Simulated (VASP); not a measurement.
# SnS: what each functional gives, and what it costs, part 2 of 2

Which functional reproduces the measured band gap of SnS, and what does it cost? LASPH is on for some levels and off for others; the table marks which. The start is a cell from a database of measured crystal structures.

VASP 6.6.1, plane waves and PAW; the level of theory is named at each step.

So far, least gap on mesh and path (eV): step 2 (bands, level LDA, k 2×4×3) 0.720; step 3 (bands, level PBEsol, k 2×4×3) 0.708; step 4 (bands, level PBE, k 2×4×3) 0.766; step 5 (bands, level TB-mBJ, k 2×4×3) 1.09; step 6 (bands, level AM05, k 2×4×3) 0.740.

### 8. Bands with HSE06, k 2×4×3

This step: HSE06; plane waves and PAW (Sn_d, S) (VASP 6.6.1).

HSE06 mixes in a quarter of exact exchange at short range, at far higher cost; in semiconductors this cures much of the gap error, while metals seldom gain.

The input, INCAR:

```
SYSTEM = SnS
PREC = Accurate
ENCUT = 400
EDIFF = 1E-06
NELM = 100
ISMEAR = 0
SIGMA = 0.02
LREAL = .FALSE.
ALGO = Normal
LHFCALC = .TRUE.
AEXX = 0.25
GGA = PE
HFSCREEN = 0.2
LASPH = .TRUE.
NBANDS = 49
PRECFOCK = Fast
LORBIT = 11
LWAVE = .FALSE.
LCHARG = .FALSE.
KPAR = 2
```

The input, POSCAR:

```
SnS
1.0
   11.2000000000      0.0000000000      0.0000000000
    0.0000000000      3.9870000000      0.0000000000
    0.0000000000      0.0000000000      4.3340000000
Sn S
4 4
Direct
    0.1194000000      0.2500000000      0.1198000000
    0.3806000000      0.7500000000      0.6198000000
    0.6194000000      0.2500000000      0.3802000000
    0.8806000000      0.7500000000      0.8802000000
    0.8508000000      0.2500000000      0.4793000000
    0.6492000000      0.7500000000      0.9793000000
    0.3508000000      0.2500000000      0.0207000000
    0.1492000000      0.7500000000      0.5207000000
```

The input, KPOINTS:

```
Automatic mesh
0
Gamma
2 4 3
0 0 0
```

The input, KPOINTS_OPT:

```
Line mode
6
Line-mode
Reciprocal
  0.00000000   0.00000000   0.00000000 GAMMA
  0.00000000   0.50000000   0.00000000 X

  0.00000000   0.50000000   0.00000000 X
  0.00000000   0.50000000   0.50000000 S

  0.00000000   0.50000000   0.50000000 S
  0.00000000   0.00000000   0.50000000 Y

  0.00000000   0.00000000   0.50000000 Y
  0.00000000   0.00000000   0.00000000 GAMMA

  0.00000000   0.00000000   0.00000000 GAMMA
  0.50000000   0.00000000   0.00000000 Z

  0.50000000   0.00000000   0.00000000 Z
  0.50000000   0.50000000   0.00000000 U

  0.50000000   0.50000000   0.00000000 U
  0.50000000   0.50000000   0.50000000 R

  0.50000000   0.50000000   0.50000000 R
  0.50000000   0.00000000   0.50000000 T

  0.50000000   0.00000000   0.50000000 T
  0.50000000   0.00000000   0.00000000 Z

  0.00000000   0.00000000   0.50000000 Y
  0.50000000   0.00000000   0.50000000 T

  0.50000000   0.50000000   0.00000000 U
  0.00000000   0.50000000   0.00000000 X

  0.00000000   0.50000000   0.50000000 S
  0.50000000   0.50000000   0.50000000 R
```

Potentials, in the order of the species: Sn_d and S (PBE family, release 64).

The run starts from files that an earlier step left in the folder.

Run with:

```sh
> mpirun -np 8 vasp_std
```

It took 42 min on 8 MPI ranks of AMD EPYC 9R45, shared host; peak memory 3.2 GiB; 5.6 h of CPU time.

The k-mesh is coarse for exact exchange; levels may shift by about 0.1 eV on a finer one.

The electronic bands at the labelled points (eV, zero at the valence-band top; v1 is the highest filled band, c1 the lowest empty one):

```tsv
point	v4	v3	v2	v1	c1	c2	c3	c4
Γ	-2.35	-1.41	-1.08	-0.72	1.33	3.42	3.49	3.62
X	-1.19	-1.19	-1.14	-1.14	1.67	1.67	2.13	2.13
S	-2.81	-2.81	-1.80	-1.80	3.35	3.35	3.54	3.54
Y	-1.16	-1.16	-0.05	-0.05	1.92	1.92	2.42	2.42
Γ	-2.35	-1.41	-1.08	-0.72	1.33	3.42	3.49	3.62
Z	-2.59	-2.59	-0.84	-0.84	3.15	3.15	3.23	3.23
U	-1.27	-1.27	-1.27	-1.27	2.08	2.08	2.08	2.08
R	-2.01	-2.01	-2.01	-2.01	3.15	3.15	3.15	3.15
T	-0.99	-0.99	-0.03	-0.03	1.87	1.87	2.39	2.39
Z	-2.59	-2.59	-0.84	-0.84	3.15	3.15	3.23	3.23
jump to Y	-1.16	-1.16	-0.05	-0.05	1.92	1.92	2.42	2.42
T	-0.99	-0.99	-0.03	-0.03	1.87	1.87	2.39	2.39
jump to U	-1.27	-1.27	-1.27	-1.27	2.08	2.08	2.08	2.08
X	-1.19	-1.19	-1.14	-1.14	1.67	1.67	2.13	2.13
jump to S	-2.81	-2.81	-1.80	-1.80	3.35	3.35	3.54	3.54
R	-2.01	-2.01	-2.01	-2.01	3.15	3.15	3.15	3.15
```

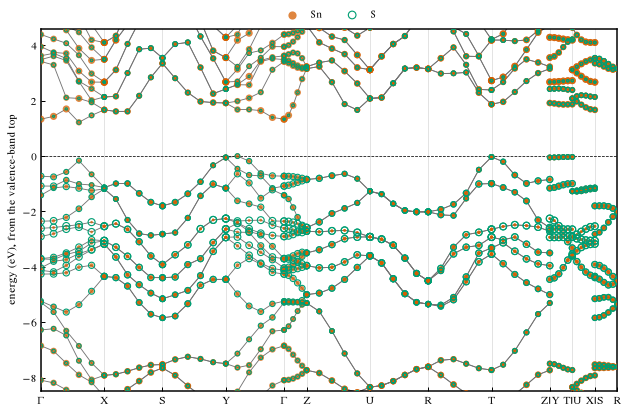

Electronic bands along the path; dots are coloured as in the legend, and their area grows with the weight.

The gap is 1.22 eV, indirect. Against LDA that is +0.50 eV; this run took 36 times the core time, on fewer points of the path.

### 9. Bands with B3LYP, k 2×4×3

This step: B3LYP; plane waves and PAW (Sn_d, S) (VASP 6.6.1).

B3LYP, with a fifth of exact exchange, was fitted to molecules.

INCAR, as its differences from that of step 8:

```diff
@@ -10,5 +10,7 @@
 LHFCALC = .TRUE.
-AEXX = 0.25
-GGA = PE
-HFSCREEN = 0.2
+AEXX = 0.2
+GGA = B3
+AGGAX = 0.72
+AGGAC = 0.81
+ALDAC = 0.19
 LASPH = .TRUE.
@@ -16,2 +18,3 @@
 PRECFOCK = Fast
+HFRCUT = -1
 LORBIT = 11
```

POSCAR is that of step 8.

KPOINTS is that of step 8.

KPOINTS_OPT is that of step 8.

Run with:

```sh
> mpirun -np 8 vasp_std
```

It took 43 min on 8 MPI ranks; peak memory 2.5 GiB; 5.7 h of CPU time.

The k-mesh is coarse for unscreened exact exchange, which converges slowly with it.

Electronic bands along the path, in eV, zero at the valence-band top; v1 is the highest filled band, c1 the lowest empty one:

```tsv
point	v4	v3	v2	v1	c1	c2	c3	c4
Γ	-2.27	-1.40	-1.07	-0.74	1.84	4.09	4.10	4.13
X	-1.16	-1.16	-1.15	-1.15	2.26	2.26	2.60	2.60
S	-2.74	-2.74	-1.72	-1.72	3.81	3.81	4.02	4.02
Y	-1.04	-1.04	-0.01	-0.01	2.32	2.32	2.85	2.85
Γ	-2.27	-1.40	-1.07	-0.74	1.84	4.09	4.10	4.13
Z	-2.49	-2.49	-0.84	-0.84	3.67	3.67	3.82	3.82
U	-1.27	-1.27	-1.27	-1.27	2.61	2.61	2.61	2.61
R	-1.95	-1.95	-1.95	-1.95	3.68	3.68	3.68	3.68
T	-0.88	-0.88	0.00	0.00	2.29	2.29	2.87	2.87
Z	-2.49	-2.49	-0.84	-0.84	3.67	3.67	3.82	3.82
jump to Y	-1.04	-1.04	-0.01	-0.01	2.32	2.32	2.85	2.85
T	-0.88	-0.88	0.00	0.00	2.29	2.29	2.87	2.87
jump to U	-1.27	-1.27	-1.27	-1.27	2.61	2.61	2.61	2.61
X	-1.16	-1.16	-1.15	-1.15	2.26	2.26	2.60	2.60
jump to S	-2.74	-2.74	-1.72	-1.72	3.81	3.81	4.02	4.02
R	-1.95	-1.95	-1.95	-1.95	3.68	3.68	3.68	3.68
```

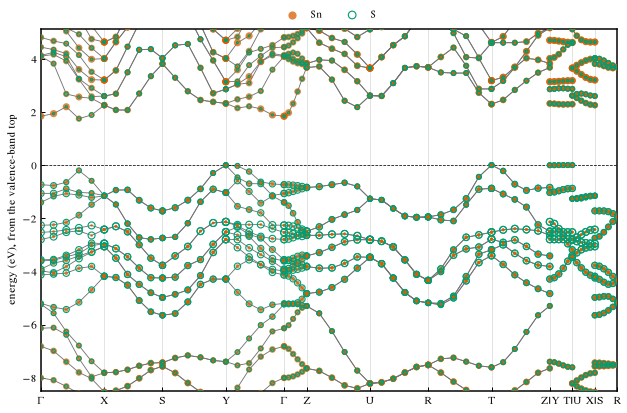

Electronic bands along the path; dots are coloured as in the legend, and their area grows with the weight.

The gap is 1.75 eV, indirect. Against LDA that is +1.03 eV; this run took 37 times the core time, on fewer points of the path.

### 10. Dielectric constant for the exchange share

This step: PBE; plane waves and PAW (Sn_d, S) (VASP 6.6.1).

A dielectric-dependent hybrid needs the dielectric constant, which this PBE response run is meant to supply.

The input, INCAR:

```
SYSTEM = SnS
PREC = Accurate
ENCUT = 400
EDIFF = 1E-08
NELM = 100
ISMEAR = 0
SIGMA = 0.01
LREAL = .FALSE.
ALGO = Normal
GGA = PE
NBANDS = 49
LORBIT = 11
LWAVE = .FALSE.
LCHARG = .FALSE.
KPAR = 8
LEPSILON = .TRUE.
```

POSCAR is that of step 9.

The input, KPOINTS:

```
Automatic mesh
0
Gamma
4 10 10
0 0 0
```

Run with:

```sh
> mpirun -np 8 vasp_std
```

The job ended after 11 min (8 MPI ranks).

The run was cut off at its time limit.

More ranks or a longer limit would be the way on.

### 11. Bands with PBE + SOC

This step: PBE, spin-orbit coupling; plane waves and PAW (Sn_d, S) (VASP 6.6.1).

Spin-orbit coupling needs spinors and the noncollinear program, where each band holds one electron.

The input, INCAR:

```
SYSTEM = SnS
PREC = Accurate
ENCUT = 400
EDIFF = 1E-06
NELM = 100
ISMEAR = 0
SIGMA = 0.02
LREAL = .FALSE.
ALGO = Normal
GGA = PE
LNONCOLLINEAR = .TRUE.
MAGMOM = 0 0 0 0 0 0 0 0 0 0 0 0 0 0 0 0 0 0 0 0 0 0 0 0
NBANDS = 98
GGA_COMPAT = .FALSE.
LASPH = .TRUE.
LSORBIT = .TRUE.
LORBIT = 11
LWAVE = .FALSE.
LCHARG = .FALSE.
KPAR = 4
NCORE = 2
```

POSCAR is that of step 10.

The input, KPOINTS:

```
Automatic mesh
0
Gamma
2 5 4
0 0 0
```

KPOINTS_OPT, as its differences from that of step 9:

```diff
@@ -1,3 +1,3 @@
 Line mode
-6
+12
 Line-mode
```

Run with:

```sh
> mpirun -np 8 vasp_ncl
```

The job ended after 4.4 min (8 MPI ranks; peak memory 4.3 GiB; 35 min of CPU time).

LASPH is switched on together with spin-orbit coupling, so the change from the scalar run holds both.

The electronic bands at the labelled points (eV, zero at the valence-band top; v1 is the highest filled band, c1 the lowest empty one):

```tsv
point	v4	v3	v2	v1	c1	c2	c3	c4
Γ	-0.82	-0.82	-0.55	-0.55	0.90	0.90	2.90	2.90
X	-0.93	-0.93	-0.93	-0.93	1.23	1.23	1.23	1.23
S	-1.48	-1.48	-1.48	-1.48	2.75	2.75	2.75	2.75
Y	-0.11	-0.11	-0.11	-0.11	1.44	1.44	1.44	1.44
Γ	-0.82	-0.82	-0.55	-0.55	0.90	0.90	2.90	2.90
Z	-0.64	-0.64	-0.64	-0.64	2.60	2.60	2.60	2.60
U	-1.09	-1.09	-1.09	-1.09	1.58	1.58	1.58	1.58
R	-1.66	-1.66	-1.66	-1.66	2.57	2.57	2.57	2.57
T	-0.06	-0.06	-0.06	-0.06	1.40	1.40	1.40	1.40
Z	-0.64	-0.64	-0.64	-0.64	2.60	2.60	2.60	2.60
jump to Y	-0.11	-0.11	-0.11	-0.11	1.44	1.44	1.44	1.44
T	-0.06	-0.06	-0.06	-0.06	1.40	1.40	1.40	1.40
jump to U	-1.09	-1.09	-1.09	-1.09	1.58	1.58	1.58	1.58
X	-0.93	-0.93	-0.93	-0.93	1.23	1.23	1.23	1.23
jump to S	-1.48	-1.48	-1.48	-1.48	2.75	2.75	2.75	2.75
R	-1.66	-1.66	-1.66	-1.66	2.57	2.57	2.57	2.57
```

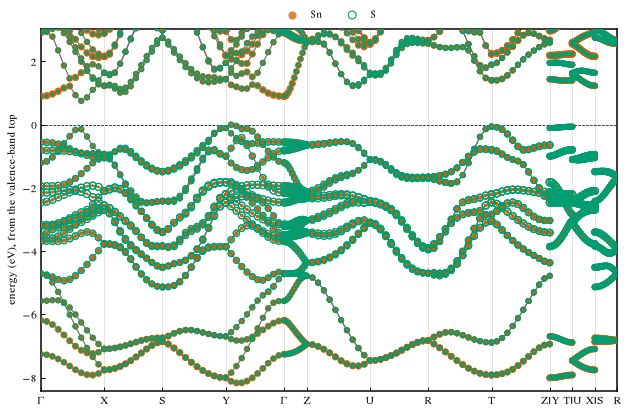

Electronic bands along the path; dots are coloured as in the legend, and their area grows with the weight.

The gap is 0.75 eV, indirect. Against PBE that is -0.01 eV, on another mesh; this run took 4.0 times the core time. The gap lies -0.34 eV from the measured 1.09 eV.

### 12. Bands with TB-mBJ + SOC

This step: TB-mBJ, spin-orbit coupling; plane waves and PAW (Sn_d, S) (VASP 6.6.1).

INCAR, as its differences from that of step 11:

```diff
@@ -4,3 +4,3 @@
 EDIFF = 1E-06
-NELM = 100
+NELM = 150
 ISMEAR = 0
@@ -9,3 +9,4 @@
 ALGO = Normal
-GGA = PE
+METAGGA = MBJ
+LASPH = .TRUE.
 LNONCOLLINEAR = .TRUE.
@@ -14,3 +15,2 @@
 GGA_COMPAT = .FALSE.
-LASPH = .TRUE.
 LSORBIT = .TRUE.
```

POSCAR is that of step 11.

KPOINTS is that of step 11.

KPOINTS_OPT is that of step 11.

Run with:

```sh
> mpirun -np 8 vasp_ncl
```

Run time: 7.2 min. Hardware: 8 MPI ranks; peak memory 4.7 GiB; 57 min of CPU time.

Electronic bands along the path, in eV, zero at the valence-band top; v1 is the highest filled band, c1 the lowest empty one:

```tsv
point	v4	v3	v2	v1	c1	c2	c3	c4
Γ	-1.03	-1.03	-0.71	-0.71	1.21	1.21	3.25	3.25
X	-1.02	-1.02	-1.02	-1.02	1.55	1.55	1.55	1.55
S	-1.64	-1.64	-1.64	-1.64	2.97	2.97	2.97	2.97
Y	-0.07	-0.07	-0.07	-0.07	1.75	1.75	1.75	1.75
Γ	-1.03	-1.03	-0.71	-0.71	1.21	1.21	3.25	3.25
Z	-0.81	-0.81	-0.81	-0.81	2.81	2.81	2.81	2.81
U	-1.13	-1.13	-1.13	-1.13	1.85	1.85	1.85	1.85
R	-1.85	-1.85	-1.85	-1.85	2.82	2.82	2.82	2.82
T	-0.07	-0.07	-0.07	-0.07	1.72	1.72	1.72	1.72
Z	-0.81	-0.81	-0.81	-0.81	2.81	2.81	2.81	2.81
jump to Y	-0.07	-0.07	-0.07	-0.07	1.75	1.75	1.75	1.75
T	-0.07	-0.07	-0.07	-0.07	1.72	1.72	1.72	1.72
jump to U	-1.13	-1.13	-1.13	-1.13	1.85	1.85	1.85	1.85
X	-1.02	-1.02	-1.02	-1.02	1.55	1.55	1.55	1.55
jump to S	-1.64	-1.64	-1.64	-1.64	2.97	2.97	2.97	2.97
R	-1.85	-1.85	-1.85	-1.85	2.82	2.82	2.82	2.82
```

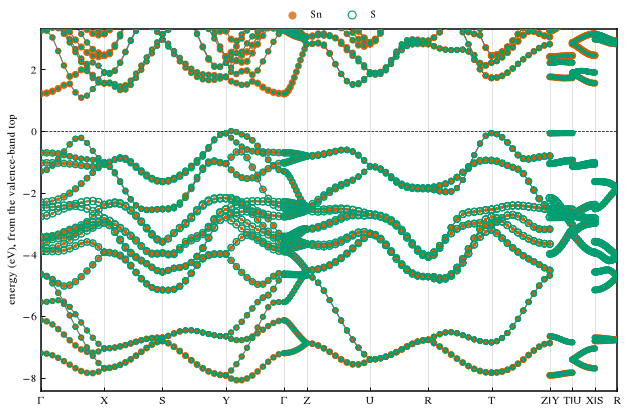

Electronic bands along the path; dots are coloured as in the legend, and their area grows with the weight.

The gap is 1.08 eV, indirect. Against TB-mBJ that is -0.01 eV, on another mesh; this run took 3.5 times the core time. The gap lies -0.01 eV from the measured 1.09 eV.

### 13. The ladder as a table

This step: ladder of functionals on one cell; plane waves and PAW (VASP 6.6.1).

Derived from the runs above.

A gap of 0 means none; cost is the wall time of each run, as given at its step, times its ranks, without the set-up around it; LASPH differs between rows, which moves results and costs too. Results by level, by row:

```tsv
level	gap (eV)	least direct gap (eV)	pressure (GPa)	cost (core minutes)	LASPH
LDA	0.72	0.852	-2.29	9.33	off
PBEsol	0.708	0.845	-0.9	9.47	off
PBE	0.766	0.913	2.17	8.93	off
TB-mBJ	1.094	1.315	-	16.1	on
AM05	0.74	0.879	-0.5	9.6	off
HSE06	1.219	1.382	-	336	on
B3LYP	1.747	1.949	-	345	on
PBE + SOC	0.753	0.897	2.22	35.5	on
TB-mBJ + SOC	1.08	1.301	-	57.2	on
```

### 14. Results

```yaml
gap_lda: 0.720 eV
gap_pbesol: 0.708 eV
gap_pbe: 0.766 eV
gap_tb_mbj: 1.09 eV
gap_am05: 0.740 eV
gap_hse06: 1.22 eV
gap_b3lyp: 1.75 eV
gap_pbe_soc: 0.753 eV
gap_tb_mbj_soc: 1.08 eV
```

For SnS, without spin-orbit coupling, the functional decides between a gap of 0.708 eV (PBEsol) and 1.75 eV (B3LYP), while across these levels the cost spans a factor of 39. The cheapest level with spin-orbit coupling whose gap lies within 0.15 eV of experiment (a bound picked here) is TB-mBJ + SOC, at 57 core minutes. HSE06 moves the gap by +0.45 eV from PBE, at about 38 times the core time, though on fewer points of the path. Spin-orbit coupling changes the PBE gap by -0.01 eV (the two runs use different meshes). Adding the spin-orbit shift of PBE (-0.01 eV) to levels run without it gives estimates of 1.21 eV for HSE06 and 1.73 eV for B3LYP; the shift need not carry over unchanged. TB-mBJ lands -0.12 eV from HSE06 at 4.8 % of its cost. All levels use one geometry, and one mesh but for spin-orbit runs, kept coarse to afford the hybrids, so no gap here is fully converged. Costs come from a shared host, and the hybrids use PRECFOCK = Fast. Not obtained: the dielectric constant with PBE, because the run hit its time limit. These are single-particle gaps of a static lattice, without excitons or temperature. LASPH is on for some levels and off for others, so differences between them are not the functional's alone. The spin-orbit shifts include the switch to LASPH.

Comparison with the measured values:

| quantity | measured | PBE + spin-orbit | TB-mBJ + spin-orbit | HSE06 plus the spin-orbit shift of PBE | B3LYP plus the spin-orbit shift of PBE |
| --- | --- | --- | --- | --- | --- |
| band gap (least gap) (eV) | 1.09 | 0.75 (-0.34 eV) | 1.08 (-0.01 eV) | 1.21 (+0.12 eV) | 1.73 (+0.64 eV) |

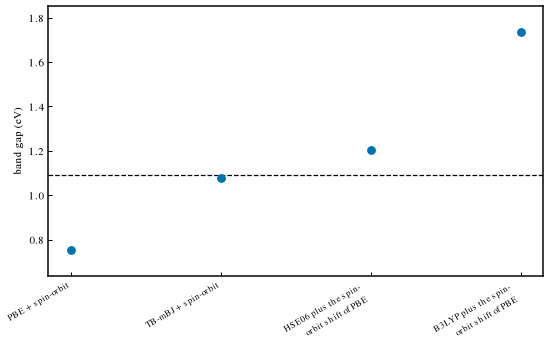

The band gap by level; the dashed line is the measured value.

Measured values from arxiv:2409.17412 (2024).

**Verdict.** For the band gap, of the levels listed nearest comes TB-mBJ + spin-orbit (-0.01 eV, good agreement) and farthest B3LYP plus the spin-orbit shift of PBE (+0.64 eV, a clear miss). An optical gap can lie under the band gap by the exciton's binding. Zero-point and thermal motion shift the measured gap. No cell relaxation is part of this session.

[Lines on the potential files, build, host, timing and source positions are cut from VASP's logs without a mark.]

[Logs are printed without paths, hosts, clocks, repeated set-up lines and the standing remarks that a program may print on its own settings, such as how far it seeks lower states.]

[Hosts, paths, dates, database ids (printed as entryN), source tags and the programs' standing remarks are cut or masked in the printed files.]

[A measured line is paired with the nearest computed mode of its activity, which favours agreement.]

[In band tables of VASP the shares of atoms and orbitals are scaled to a sum of 1 inside the atoms' spheres.]
